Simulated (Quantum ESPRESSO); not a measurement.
# Bands by layer and vacuum level of the (100) face of NaBi (slab Na3Bi2), part 6 of 7

Wanted: the bands by layer, the work function or ionisation potential, and valence spectra of the (100) face of NaBi (slab Na3Bi2).

Quantum ESPRESSO 7.5; DFT, PBEsol, plane waves, norm-conserving PseudoDojo pseudopotentials, scalar-relativistic (the session's first sound run).

So far, work function, upper face (eV): step 5 (planar potential and vacuum level) 2.42.

**8. With spin–orbit coupling: self-consistent run**

This step: DFT, PBEsol, plane waves, norm-conserving PseudoDojo pseudopotentials, with spin-orbit coupling (Quantum ESPRESSO 7.5).

Spin–orbit coupling splits and shifts levels of heavy atoms, so the bands are solved again with spinors.

File scf.in:

```
&control
  calculation = 'scf'
  prefix = 'pes'
  outdir = './tmp'
  pseudo_dir = './pp'
  tprnfor = .true.
/
&system
  ibrav = 0
  nat = 5
  ntyp = 2
  ecutwfc = 88.0
  ecutrho = 352.0
  occupations = 'smearing'
  nbnd = 73
  smearing = 'fd'
  degauss = 0.00367
  noncolin = .true.
  lspinorb = .true.
/
&electrons
  conv_thr = 5e-09
  mixing_beta = 0.3
  electron_maxstep = 120
  mixing_mode = 'local-TF'
/
ATOMIC_SPECIES
Na 22.9898 Na.upf
Bi 208.9804 Bi.upf
CELL_PARAMETERS angstrom
 3.405203480 0.000000000 0.000000000
 0.000000000 4.867139050 0.000000000
 0.000000000 0.000000000 22.810405880
ATOMIC_POSITIONS crystal
Na 0.500000000 0.500000000 0.640023330
Bi 1.000000000 1.000000000 0.575211460
Na 0.500000000 0.500000000 0.500000000
Bi 1.000000000 1.000000000 0.424788540
Na 0.500000000 0.500000000 0.359976670
K_POINTS automatic
12 8 1 0 0 0
```

Run with:

```sh
> OMP_NUM_THREADS=1 mpirun -n 8 pw.x -nk 8 -in scf.in > scf.out
```

Log:

```text
[banner, memory and clock lines left out]
Program PWSCF v.7.5 starts

          URL

     Message from routine setup:
     using ibrav=0 with symmetry is DISCOURAGED, use correct ibrav instead

     G-vector sticks info

     bravais-lattice index     =            0
     lattice parameter (alat)  =       6.4349  a.u.
     unit-cell volume          =    2551.2113 (a.u.)^3
     number of atoms/cell      =            5
     number of atomic types    =            2
     number of electrons       =        57.00
     number of Kohn-Sham states=           73
     kinetic-energy cutoff     =      88.0000  Ry
     charge density cutoff     =     352.0000  Ry
     scf convergence threshold =      5.0E-09
     mixing beta               =       0.3000
     number of iterations used =            8  local-TF  mixing
     Exchange-correlation= PBESOL
                           (   1   4  10   8   0   0   0)
     Non magnetic calculation with spin-orbit

     celldm(1)=   6.434902  celldm(2)=   0.000000  celldm(3)=   0.000000
     celldm(4)=   0.000000  celldm(5)=   0.000000  celldm(6)=   0.000000

     crystal axes: (cart. coord. in units of alat)
               a(1) = (   1.000000   0.000000   0.000000 )
               a(2) = (   0.000000   1.429324   0.000000 )
               a(3) = (   0.000000   0.000000   6.698691 )

     reciprocal axes: (cart. coord. in units 2 pi/alat)
               b(1) = (  1.000000  0.000000  0.000000 )
               b(2) = (  0.000000  0.699631  0.000000 )
               b(3) = (  0.000000  0.000000  0.149283 )

     PseudoPot. # 1 for Na read from file:
     ./pp/Na.upf
     Pseudo is Norm-conserving, Zval =  9.0
     Generated using ONCVPSP code by D. R. Hamann
     Using radial grid of 2016 points,  6 beta functions with:
                l(1) =   0
                l(2) =   0
                l(3) =   1
                l(4) =   1
                l(5) =   1
                l(6) =   1

     PseudoPot. # 2 for Bi read from file:
     ./pp/Bi.upf
     Pseudo is Norm-conserving + core correction, Zval = 15.0
     Generated using ONCVPSP code by D. R. Hamann
     Using radial grid of 1562 points, 10 beta functions with:
                l(1) =   0
                l(2) =   0
                l(3) =   1
                l(4) =   1
                l(5) =   1
                l(6) =   1
                l(7) =   2
                l(8) =   2
                l(9) =   2
               l(10) =   2

     atomic species   valence    mass     pseudopotential
     Na                9.00    22.98980     Na( 1.00)
     Bi               15.00   208.98040     Bi( 1.00)

      8 Sym. Ops., with inversion, found

   Cartesian axes

     site n.     atom                  positions (alat units)
         1        Na     tau(   1) = (   0.5000000   0.7146620   4.2873185  )
         2        Bi     tau(   2) = (   1.0000000   1.4293240   3.8531638  )
         3        Na     tau(   3) = (   0.5000000   0.7146620   3.3493455  )
         4        Bi     tau(   4) = (   1.0000000   1.4293240   2.8455272  )
         5        Na     tau(   5) = (   0.5000000   0.7146620   2.4113725  )

     number of k points=    35  Fermi-Dirac smearing, width (Ry)=  0.0037
                       cart. coord. in units 2pi/alat
        k(    1) = (   0.0000000   0.0000000   0.0000000), wk =   0.0104167
        k(    2) = (   0.0000000   0.0874539   0.0000000), wk =   0.0208333
        k(    3) = (   0.0000000   0.1749079   0.0000000), wk =   0.0208333
        k(    4) = (   0.0000000   0.2623618   0.0000000), wk =   0.0208333
        k(    5) = (   0.0000000  -0.3498157   0.0000000), wk =   0.0104167
        k(    6) = (   0.0833333   0.0000000   0.0000000), wk =   0.0208333
        k(    7) = (   0.0833333   0.0874539   0.0000000), wk =   0.0416667
        k(    8) = (   0.0833333   0.1749079   0.0000000), wk =   0.0416667
        k(    9) = (   0.0833333   0.2623618   0.0000000), wk =   0.0416667
        k(   10) = (   0.0833333  -0.3498157   0.0000000), wk =   0.0208333
        k(   11) = (   0.1666667   0.0000000   0.0000000), wk =   0.0208333
        k(   12) = (   0.1666667   0.0874539   0.0000000), wk =   0.0416667
        k(   13) = (   0.1666667   0.1749079   0.0000000), wk =   0.0416667
        k(   14) = (   0.1666667   0.2623618   0.0000000), wk =   0.0416667
        k(   15) = (   0.1666667  -0.3498157   0.0000000), wk =   0.0208333
        k(   16) = (   0.2500000   0.0000000   0.0000000), wk =   0.0208333
[...]
k(   28) = (   0.4166667   0.1749079   0.0000000), wk =   0.0416667
        k(   29) = (   0.4166667   0.2623618   0.0000000), wk =   0.0416667
        k(   30) = (   0.4166667  -0.3498157   0.0000000), wk =   0.0208333
        k(   31) = (  -0.5000000   0.0000000   0.0000000), wk =   0.0104167
        k(   32) = (  -0.5000000   0.0874539   0.0000000), wk =   0.0208333
        k(   33) = (  -0.5000000   0.1749079   0.0000000), wk =   0.0208333
        k(   34) = (  -0.5000000   0.2623618   0.0000000), wk =   0.0208333
        k(   35) = (  -0.5000000  -0.3498157   0.0000000), wk =   0.0104167

     Dense  grid:   284597 G-vectors     FFT dimensions: (  40,  60, 270)

     Initial potential from superposition of free atoms

     starting charge      56.9788, renormalised to      57.0000

     negative rho (up, down):  1.399E-05 0.000E+00
     Starting wfcs are   66 randomized atomic wfcs +    7 random wfcs

     per-process dynamical memory:   814.5 Mb

     Self-consistent Calculation

     iteration #  1     ecut=    88.00 Ry     beta= 0.30
     Davidson diagonalization with overlap
     ethr =  1.00E-02,  avg # of iterations =  5.7

     Threshold (ethr) on eigenvalues was too large:
     Diagonalizing with lowered threshold

     Davidson diagonalization with overlap
     ethr =  4.41E-04,  avg # of iterations =  3.0

     total energy              =    -601.01580507 Ry
     estimated scf accuracy    <       0.24812094 Ry

     iteration #  2     ecut=    88.00 Ry     beta= 0.30
     Davidson diagonalization with overlap
     ethr =  4.35E-04,  avg # of iterations =  2.6

     negative rho (up, down):  8.180E-06 0.000E+00

     total energy              =    -600.94346926 Ry
     estimated scf accuracy    <       0.19551911 Ry

     iteration #  3     ecut=    88.00 Ry     beta= 0.30
     Davidson diagonalization with overlap
     ethr =  3.43E-04,  avg # of iterations =  7.5

     total energy              =    -600.96909093 Ry
     estimated scf accuracy    <       0.01846080 Ry

     iteration #  4     ecut=    88.00 Ry     beta= 0.30
     Davidson diagonalization with overlap
[...]
ethr =  4.72E-08,  avg # of iterations =  7.9

     negative rho (up, down):  1.940E-04 0.000E+00

     total energy              =    -600.96553667 Ry
     estimated scf accuracy    <       0.00003044 Ry

     iteration # 13     ecut=    88.00 Ry     beta= 0.30
     Davidson diagonalization with overlap
     ethr =  4.72E-08,  avg # of iterations =  2.7

     negative rho (up, down):  8.361E-05 0.000E+00

     total energy              =    -600.96553777 Ry
     estimated scf accuracy    <       0.00000244 Ry

     iteration # 14     ecut=    88.00 Ry     beta= 0.30
     Davidson diagonalization with overlap
     ethr =  4.28E-09,  avg # of iterations =  4.1

     negative rho (up, down):  1.639E-05 0.000E+00

     total energy              =    -600.96553717 Ry
     estimated scf accuracy    <       0.00000025 Ry

     iteration # 15     ecut=    88.00 Ry     beta= 0.30
     Davidson diagonalization with overlap
     ethr =  4.32E-10,  avg # of iterations =  5.5

     total energy              =    -600.96553735 Ry
     estimated scf accuracy    <       0.00000003 Ry

     iteration # 16     ecut=    88.00 Ry     beta= 0.30
     Davidson diagonalization with overlap
     ethr =  5.04E-11,  avg # of iterations =  2.8

     negative rho (up, down):  1.532E-06 0.000E+00

     total energy              =    -600.96553748 Ry
     estimated scf accuracy    <       0.00000001 Ry

     iteration # 17     ecut=    88.00 Ry     beta= 0.30
     Davidson diagonalization with overlap
     ethr =  1.79E-11,  avg # of iterations =  4.7

     End of self-consistent calculation

          k = 0.0000 0.0000 0.0000 ( 35637 PWs)   bands (ev):

   -51.8418 -51.8418 -51.8418 -51.8418 -51.3986 -51.3986 -24.0564 -24.0564
   -24.0555 -24.0555 -23.8896 -23.8896 -23.8881 -23.8881 -23.8509 -23.8509
   -23.8509 -23.8509 -23.6125 -23.6125 -23.4452 -23.4452 -23.4188 -23.4188
   -22.7870 -22.7870 -22.7802 -22.7802 -22.7236 -22.7236 -22.7141 -22.7141
   -19.8356 -19.8356 -19.8213 -19.8213 -19.7394 -19.7394 -19.7384 -19.7384
   -19.7189 -19.7189 -19.7080 -19.7080 -10.3151 -10.3151  -9.5626  -9.5626
    -2.4988  -2.4988  -1.0925  -1.0925  -0.1358  -0.1358   0.0379   0.0379
     1.1140   1.1140   2.2319   2.2319   2.3636   2.3636   3.0351   3.0351
     3.4005   3.4005   4.1030   4.1030   4.6114   4.6114   4.7474   4.7474
     5.1389

          k = 0.0000 0.0875 0.0000 ( 35597 PWs)   bands (ev):

   -51.8418 -51.8418 -51.8418 -51.8418 -51.3986 -51.3986 -24.0564 -24.0564
   -24.0555 -24.0555 -23.8895 -23.8895 -23.8881 -23.8881 -23.8510 -23.8510
   -23.8509 -23.8509 -23.6126 -23.6126 -23.4451 -23.4451 -23.4188 -23.4188
   -22.7869 -22.7869 -22.7802 -22.7802 -22.7235 -22.7235 -22.7144 -22.7144
   -19.8356 -19.8356 -19.8213 -19.8213 -19.7390 -19.7390 -19.7386 -19.7386
   -19.7190 -19.7190 -19.7077 -19.7077 -10.2883 -10.2883  -9.5405  -9.5405
    -2.4563  -2.4563  -1.5076  -1.5076  -0.5576  -0.5576   0.0071   0.0071
[...]
5.0885

          k = 0.0000 0.1749 0.0000 ( 35583 PWs)   bands (ev):

[...]
5.1406

          k = 0.0000 0.2624 0.0000 ( 35632 PWs)   bands (ev):

[...]
5.2333

          k = 0.0000-0.3498 0.0000 ( 35536 PWs)   bands (ev):

[...]
5.1302

          k = 0.0833 0.0000 0.0000 ( 35633 PWs)   bands (ev):

[...]
4.9359

          k = 0.0833 0.0875 0.0000 ( 35612 PWs)   bands (ev):

[...]
4.6409

          k = 0.0833 0.1749 0.0000 ( 35595 PWs)   bands (ev):

[...]
5.1485

          k = 0.0833 0.2624 0.0000 ( 35595 PWs)   bands (ev):

[...]
5.1906

          k = 0.0833-0.3498 0.0000 ( 35596 PWs)   bands (ev):

[...]
5.2017

          k = 0.1667 0.0000 0.0000 ( 35567 PWs)   bands (ev):

[...]
5.1752

          k = 0.1667 0.0875 0.0000 ( 35592 PWs)   bands (ev):

[...]
4.8298

          k = 0.1667 0.1749 0.0000 ( 35601 PWs)   bands (ev):

[...]
5.3773

          k = 0.1667 0.2624 0.0000 ( 35570 PWs)   bands (ev):

[...]
5.3933

          k = 0.1667-0.3498 0.0000 ( 35604 PWs)   bands (ev):

[...]
5.4586

          k = 0.2500 0.0000 0.0000 ( 35519 PWs)   bands (ev):

[...]
5.5942

          k = 0.2500 0.0875 0.0000 ( 35567 PWs)   bands (ev):

[...]
k = 0.2500 0.1749 0.0000 ( 35577 PWs)   bands (ev):

[...]
k = 0.2500 0.2624 0.0000 ( 35588 PWs)   bands (ev):

[...]
k = 0.2500-0.3498 0.0000 ( 35562 PWs)   bands (ev):

[...]
k = 0.3333 0.0000 0.0000 ( 35549 PWs)   bands (ev):

[...]
k = 0.3333 0.0875 0.0000 ( 35554 PWs)   bands (ev):

[...]
k = 0.3333 0.1749 0.0000 ( 35529 PWs)   bands (ev):

[...]
k = 0.3333 0.2624 0.0000 ( 35535 PWs)   bands (ev):

[...]
k = 0.3333-0.3498 0.0000 ( 35574 PWs)   bands (ev):

[...]
k = 0.4167 0.0000 0.0000 ( 35530 PWs)   bands (ev):

[...]
k = 0.4167 0.0875 0.0000 ( 35533 PWs)   bands (ev):

[...]
k = 0.4167 0.1749 0.0000 ( 35479 PWs)   bands (ev):

[...]
5.5101

          k = 0.4167 0.2624 0.0000 ( 35518 PWs)   bands (ev):

[...]
5.5863

          k = 0.4167-0.3498 0.0000 ( 35540 PWs)   bands (ev):

[...]
5.8532

          k =-0.5000 0.0000 0.0000 ( 35584 PWs)   bands (ev):

[...]
5.7842

          k =-0.5000 0.0875 0.0000 ( 35540 PWs)   bands (ev):

[...]
5.5695

          k =-0.5000 0.1749 0.0000 ( 35508 PWs)   bands (ev):

[...]
5.8506

          k =-0.5000 0.2624 0.0000 ( 35494 PWs)   bands (ev):

[...]
5.7653

          k =-0.5000-0.3498 0.0000 ( 35552 PWs)   bands (ev):

[...]
-24.0670 -24.0670 -23.9077 -23.9077 -23.9064 -23.9064 -23.8601 -23.8601
   -23.8598 -23.8598 -23.6252 -23.6252 -23.4616 -23.4616 -23.4292 -23.4292
   -22.7574 -22.7574 -22.7458 -22.7458 -22.7220 -22.7220 -22.7185 -22.7185
   -19.7941 -19.7941 -19.7883 -19.7883 -19.7462 -19.7462 -19.7104 -19.7104
   -19.7049 -19.7049 -19.7020 -19.7020  -8.5889  -8.5889  -7.8674  -7.8674
    -2.7833  -2.7833  -2.2250  -2.2250  -0.7488  -0.7488  -0.2127  -0.2127
     0.4922   0.4922   2.5749   2.5749   2.6774   2.6774   3.4948   3.4948
     4.1922   4.1922   4.4377   4.4377   4.9517   4.9517   5.4777   5.4937
     5.4937

     the Fermi energy is     1.1410 ev

!    total energy              =    -600.96553750 Ry
     estimated scf accuracy    <          1.6E-09 Ry
     smearing contrib. (-TS)   =      -0.00081444 Ry
     internal energy E=F+TS    =    -600.96472306 Ry

     The total energy is F=E-TS. E is the sum of the following terms:
     one-electron contribution =   -2491.64717512 Ry
     hartree contribution      =    1253.05181229 Ry
     xc contribution           =    -125.92641678 Ry
     ewald contribution        =     763.55705655 Ry

     convergence has been achieved in  17 iterations

     Forces acting on atoms (cartesian axes, Ry/au):

     atom    1 type  1   force =     0.00000000    0.00000000    0.00053854
     atom    2 type  2   force =     0.00000000    0.00000000    0.00645305
     atom    3 type  1   force =     0.00000000    0.00000000    0.00000000
     atom    4 type  2   force =     0.00000000    0.00000000   -0.00645305
     atom    5 type  1   force =     0.00000000    0.00000000   -0.00053854

     Total force =     0.009158     Total SCF correction =     0.000059

     XML data file, charge density, pseudopotentials, collected wavefunctions

                                        0.00s GPU  (     645 calls)
```

Wall time 13 min (8 MPI ranks of Arm Neoverse V2, shared host); 1.8 h of CPU time.

Numbers from this step:

| Quantity | Value |
| --- | --- |
| free energy | -8176.5527 eV |
| Fermi energy | 1.141 eV |

**9. With spin–orbit coupling: planar potential**

pp.x writes the bare plus Hartree potential and average.x takes its planar mean, whose flat part in the vacuum is the vacuum level.

File pp.in:

```
&inputpp
  prefix = 'pes'
  outdir = './tmp'
  filplot = 'v.dat'
  plot_num = 11
/
```

File average.in:

```
1
v.dat
1.0
400
3
3.779
```

Run with:

```sh
> OMP_NUM_THREADS=1 pp.x -in pp.in > pp.out
> OMP_NUM_THREADS=1 average.x < average.in > average.out
```

Log:

```text
[banner, memory and clock lines left out]
Program POST-PROC v.7.5 starts

          URL

     ./tmp/pes.save/

     IMPORTANT: XC functional enforced from input :
     Exchange-correlation= PBESOL
                           (   1   4  10   8   0   0   0)
     Any further DFT definition will be discarded
     Please, verify this is what you really want

     G-vector sticks info

     Calling punch_plot, plot_num =  11
     Writing data to file  v.dat
     Message from routine chdens:
     namelist plot not found or invalid, exiting
```

Elapsed: 2 s, on 1 MPI rank.

Numbers from this step:

* work function, upper face: 2.31 eV
* work function, lower face: 2.31 eV

The planar mean, electrostatic potential oscillates, so the rows of the table below give means over windows of 2.17 Å about each position, cut where the curve ends. Its maxima inside the range that stand out by 2 % of the span (Å: eV): 8.7: -2.38, 10.8: -0.969, 12.0: -0.969, 14.1: -2.38. Its minima: 8.3: -3.60, 9.7: -9.60, 11.4: -3.23, 13.1: -9.60, 14.5: -3.60.

From the Fermi level. Table of planar mean, electrostatic potential by z; means over each step:

```tsv
z (Å)	planar mean, electrostatic potential (eV)
1.08	2.31
3.25	2.31
5.42	2.22
7.59	-0.503
9.77	-5.41
11.93	-3.28
14.11	-4.39
16.27	1.72
18.45	2.30
20.62	2.31
```

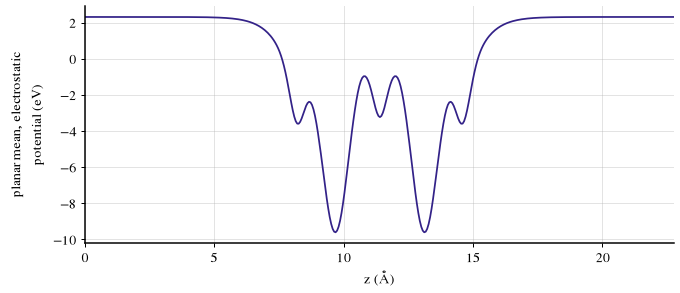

Planar mean, electrostatic potential against z.

[end of part 6 of 7]

[Logs are printed without paths, hosts, clocks, repeated set-up lines and the standing remarks that a program may print on its own settings, such as how far it seeks lower states.]

[Hosts, paths, dates, database ids (printed as entryN), source tags and the programs' standing remarks are cut or masked in the printed files.]

[Maps of the electrostatic potential energy from the unnamed code leave out the sawtooth potential of an applied field or a dipole correction, so their vacuum need not be flat; work functions include it.]
